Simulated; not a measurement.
BN

```
B N
1.0
    -1.19128    2.06335    0.00000
     2.38255    0.00000    0.00000
     0.00000    0.00000   -8.94430
B N
3 3
Direct
  0.00000 0.00000 0.98869
  0.33333 0.66667 0.65536
  0.66667 0.33333 0.32203
  0.00000 0.00000 0.67630
  0.33333 0.66667 0.34297
  0.66667 0.33333 0.00963
```

Space group R3m; a structure from a database of computed crystals, not necessarily the ambient phase; changed on purpose from its base cell (mode 4 frozen in at +0.101 Å, equal normal strain along x and y -0.0400); not relaxed (largest force 1.9 eV/Å); computed pressure about 37 GPa in this cell; PAW files of the earlier set (soft_1).

Method: DFT LDA+D3(BJ), scalar-relativistic, plane waves, PAW.

In a PAW calculation such maps are meaningful between the atoms, not at the nuclei.

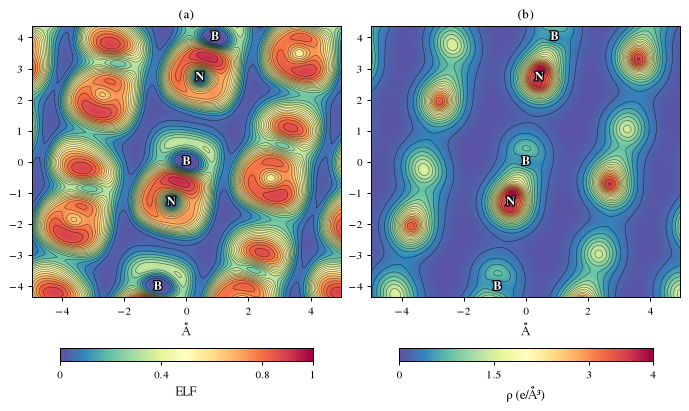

Figure 1. (a) ELF; (b) valence charge density (pseudo) on the (111) plane of the conventional cell.

What do the fields say about this system?

The section cuts through B and N sites.
Atoms just off the plane (B, 0.4 Å away and N, 0.4 Å away) can leave unmarked features too.
B–N (1.39 Å): the density is about 2 e/Å³ at the midpoint; the ELF peaks at about 0.95 between the atoms, as expected for a polar covalent bond.
Between the atoms the lowest density in this plane is 0.04 e/Å³.

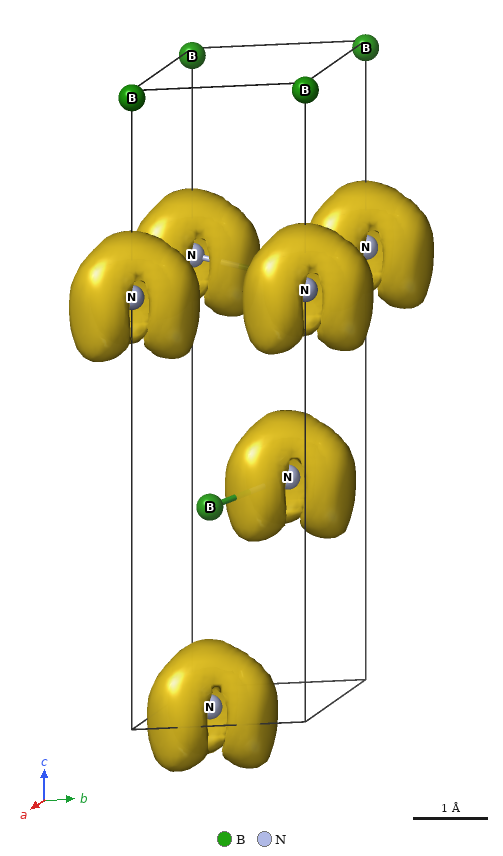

Figure 2. Isosurface of the electron localisation function at 0.75 (yellow), seen slightly off an axis. Only the valence region is drawn (cores and ρ < 0.01 e/Å³ removed). Sticks mark near contacts.

Where are the electrons localised?

The ELF exceeds this value in three regions on N in which the atom's valence shell and bonds are merged, counted in one cell of 6 atoms. Any copies at cell faces, edges or corners count once.

Does the calculation give a band gap?

It is gapped, with a Kohn–Sham gap of 4.2 eV on the k-point mesh (the band edges may lie off the mesh, which would make the gap smaller).

Timing: the LDA+D3(BJ) single point behind this (2 atoms in its input) took 3.4 s of wall time on one thread of Intel Xeon 6975P-C (Granite Rapids), with a peak memory of 0.37 GiB. The command was `dft run input.yaml --threads 1 --pin off --max-ram 2048MiB --backend cpu --events-out ev --progress --plain --runs-dir out`. The host was shared, so the time is rough. The program was a development build.
